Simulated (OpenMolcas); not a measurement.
## V³⁺: multiconfigurational calculation

System: V³⁺, among 6 point charges of −1 e at 1.76 Å, octahedron (Oh), whose field is part of the energies.
Method: state-averaged SS-CASPT2, IPEA shift 0.25, imaginary shift 0.1 hartree, closed shells 3s 3p correlated, active space 2 electrons in the shell 3d, basis ANO-RCC-VTZP, DKH2 scalar Hamiltonian, spin-orbit coupling by RASSI with atomic mean-field integrals (OpenMolcas).

## Input file
```
&GATEWAY
Coord
1

V 0.0 0.0 0.0
Basis=ANO-RCC-VTZP
Group=XYZ
NoMove
AngMom=0.0 0.0 0.0
AMFI
XField
3 Angstrom 0
1.760000 0.000000 0.000000 -1.000000
0.000000 1.760000 0.000000 -1.000000
0.000000 0.000000 1.760000 -1.000000
&SEWARD
&RASSCF
FileOrb=start.orb
Symmetry=1
Spin=3
nActEl=2 0 0
Inactive=3 6
Ras2=5 0
CIRoot=10 10 1
SDav=10
CIMx=300
Iter=120 100
PrWF=0.3
OrbListing=Nothing
MaxOrb=0
>>> COPY $Project.JobIph JOB001
&RASSCF
FileOrb=start.orb
Symmetry=1
Spin=1
nActEl=2 0 0
Inactive=3 6
Ras2=5 0
CIRoot=15 15 1
SDav=15
CIMx=300
Iter=120 100
PrWF=0.3
OrbListing=Nothing
MaxOrb=0
>>> COPY $Project.JobIph JOB002
&RASSI
NrOfJobIphs=2 10 15
1 2 3 4 5 6 7 8 9 10
1 2 3 4 5 6 7 8 9 10 11 12 13 14 15
IphNames
JOB001
JOB002
EJob
SpinOrbit
DIPRint=1.0
SOCoupling=1000.0
Subsets=2
Property=9
'ANGMOM' 1 'ANGMOM' 2 'ANGMOM' 3 'MLTPL  1' 1 'MLTPL  1' 2 'MLTPL  1' 3
'AMFI' 1 'AMFI' 2 'AMFI' 3
SOProperty=3
'ANGMOM' 1 'ANGMOM' 2 'ANGMOM' 3
>>> COPY JOB001 $Project.JobIph
&CASPT2
Multistate=10 1 2 3 4 5 6 7 8 9 10
NoMult
Frozen=2 3
IPEA=0.25
Imaginary=0.1
MaxIter=60
WThr=0.0 0.3 0.05
PrWF=0.5
NoMix
>>> COPY JOB002 $Project.JobIph
&CASPT2
Multistate=15 1 2 3 4 5 6 7 8 9 10 11 12 13 14 15
NoMult
Frozen=2 3
IPEA=0.25
Imaginary=0.1
MaxIter=60
WThr=0.0 0.3 0.05
PrWF=0.5
NoMix
```

The file start.orb holds starting orbitals from an earlier step. A driver script formed the levels outside the program, from RASSI's spin-orbit matrix and the CASPT2 energies (for multi-state variants, the effective Hamiltonian), averaged over the components of each term or state. The log and the time are those of the CASPT2 step.

Command:
```bash
OMP_NUM_THREADS=1 MOLCAS_MEM=1689 MOLCAS_PROJECT=a pymolcas a.inp > a.log  # once for each step of the input, in one work folder
```

## Log (extracts)
```
--- CASPT2 ---
Orbital specifications:
      -----------------------

      Symmetry species                           1   2
                                                ag  au
      Frozen orbitals                            2   3
      Inactive orbitals                          1   3
      Active orbitals                            5   0
      Secondary orbitals                        22  23
      Deleted orbitals                           0   0
      Number of basis functions                 30  29
Type of calculation                        SS-CASPT2
      Fock operator                              state-specific
      IPEA shift                                 0.25
      Real shift                                 0.00
      Imaginary shift                            0.10
      The input orbitals will be transformed to quasi-canonical
Reference energy:        -951.8120729407
      E2 (Non-variational):      -0.2939206897
      Shift correction:          -0.0000835719
      E2 (Variational):          -0.2940042617
      Total energy:            -952.1060772024
      Residual norm:              0.0000007363
      Reference weight:           0.95733
      Contributions to the CASPT2 correlation energy
      Active & Virtual Only:         -0.0059645507
      One Inactive Excited:          -0.1048602215
      Two Inactive Excited:          -0.1830959175
Reference energy:        -951.8120729407
      E2 (Non-variational):      -0.2939158839
      Shift correction:          -0.0000835356
      E2 (Variational):          -0.2939994195
      Total energy:            -952.1060723602
      Residual norm:              0.0000007339
      Reference weight:           0.95733
      Contributions to the CASPT2 correlation energy
      Active & Virtual Only:         -0.0059639109
      One Inactive Excited:          -0.1048571579
      Two Inactive Excited:          -0.1830948151
::    CASPT2 Root  1     Total energy:   -952.10607720
::    CASPT2 Root  2     Total energy:   -952.10607236
::    CASPT2 Root  3     Total energy:   -952.10760862
::    CASPT2 Root  4     Total energy:   -952.08547227
::    CASPT2 Root  5     Total energy:   -952.08556357
::    CASPT2 Root  6     Total energy:   -952.08558931
::    CASPT2 Root  7     Total energy:   -952.06100246
::    CASPT2 Root  8     Total energy:   -952.02928410
::    CASPT2 Root  9     Total energy:   -952.03070098
::    CASPT2 Root 10     Total energy:   -952.03069640
--- CASPT2 ---
Orbital specifications:
      -----------------------

      Symmetry species                           1   2
                                                ag  au
      Frozen orbitals                            2   3
      Inactive orbitals                          1   3
      Active orbitals                            5   0
      Secondary orbitals                        22  23
      Deleted orbitals                           0   0
      Number of basis functions                 30  29
Type of calculation                        SS-CASPT2
      Fock operator                              state-specific
      IPEA shift                                 0.25
      Real shift                                 0.00
      Imaginary shift                            0.10
      The input orbitals will be transformed to quasi-canonical
Reference energy:        -951.7454793646
      E2 (Non-variational):      -0.3088323038
      Shift correction:          -0.0001239053
      E2 (Variational):          -0.3089562092
      Total energy:            -952.0544355738
      Residual norm:              0.0000001758
      Reference weight:           0.95237
      Contributions to the CASPT2 correlation energy
      Active & Virtual Only:         -0.0142624421
      One Inactive Excited:          -0.1046175532
      Two Inactive Excited:          -0.1899523085
Reference energy:        -951.7454793646
      E2 (Non-variational):      -0.3081570860
      Shift correction:          -0.0001230557
      E2 (Variational):          -0.3082801417
      Total energy:            -952.0537595063
      Residual norm:              0.0000008642
      Reference weight:           0.95272
      Contributions to the CASPT2 correlation energy
      Active & Virtual Only:         -0.0140569412
      One Inactive Excited:          -0.1042821509
      Two Inactive Excited:          -0.1898179938
::    CASPT2 Root  1     Total energy:   -952.05443557
::    CASPT2 Root  2     Total energy:   -952.05375951
::    CASPT2 Root  3     Total energy:   -952.05380001
::    CASPT2 Root  4     Total energy:   -952.04891474
::    CASPT2 Root  5     Total energy:   -952.04894315
::    CASPT2 Root  6     Total energy:   -952.01443726
::    CASPT2 Root  7     Total energy:   -952.01498450
::    CASPT2 Root  8     Total energy:   -952.01499092
::    CASPT2 Root  9     Total energy:   -952.00211915
::    CASPT2 Root 10     Total energy:   -952.00211090
::    CASPT2 Root 11     Total energy:   -952.00160836
::    CASPT2 Root 12     Total energy:   -952.00799828
::    CASPT2 Root 13     Total energy:   -951.99143148
::    CASPT2 Root 14     Total energy:   -951.99134068
::    CASPT2 Root 15     Total energy:   -951.89296927
```

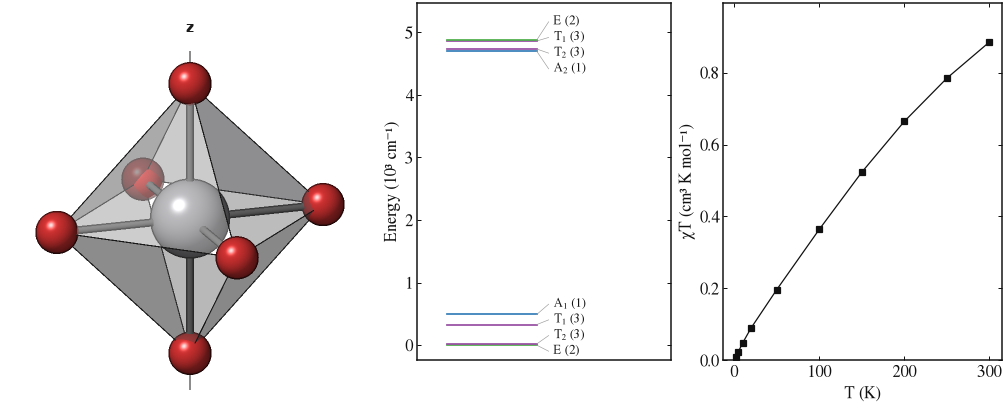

*V³⁺ (3d²) among 6 point charges of −1 e at 1.76 Å, arranged as: octahedron (Oh), with its levels and susceptibility. Labels give the representation in O, Td, D4 or D3 as the site allows (double group for half-integer spin) where it could be assigned and, in brackets, the degeneracy; spin-free states, where drawn, share the zero of the spin-orbit levels. Powder susceptibility by Van Vleck's formula.*

The ground level is E, doubly degenerate, 100 % from states of spin multiplicity 3. Its principal g values are all close to zero. The next level lies at 19 cm⁻¹ (T₂). χT is 0.00951 cm³ K mol⁻¹ at 2 K and 0.885 at 300 K, an effective moment of 2.66 μB.

## Results in brief

- outcome: converged; degenerate states are split by up to 337 cm⁻¹
- energy of the lowest spin-free term: −952.10659 hartree
- energy of the lowest spin-orbit level: −952.10743 hartree
- CASPT2 correlation energy: −0.2945 hartree
- largest spread among components of a term: 337.2 cm⁻¹
- lowest reference weight: 0.943
- hardware: 1 thread of Arm Neoverse V1, 24 GiB of memory available, shared host
- wall time: 3.8 s

## Remarks

The components of ³T1, which symmetry makes degenerate, are split by 337 cm⁻¹ in CASPT2, and those of 4 more by over 50 cm⁻¹. This is an artefact; the levels of such states rest on averages and are uncertain by about as much. Caveats: point charges lack covalency, field too small at true ligand charges.
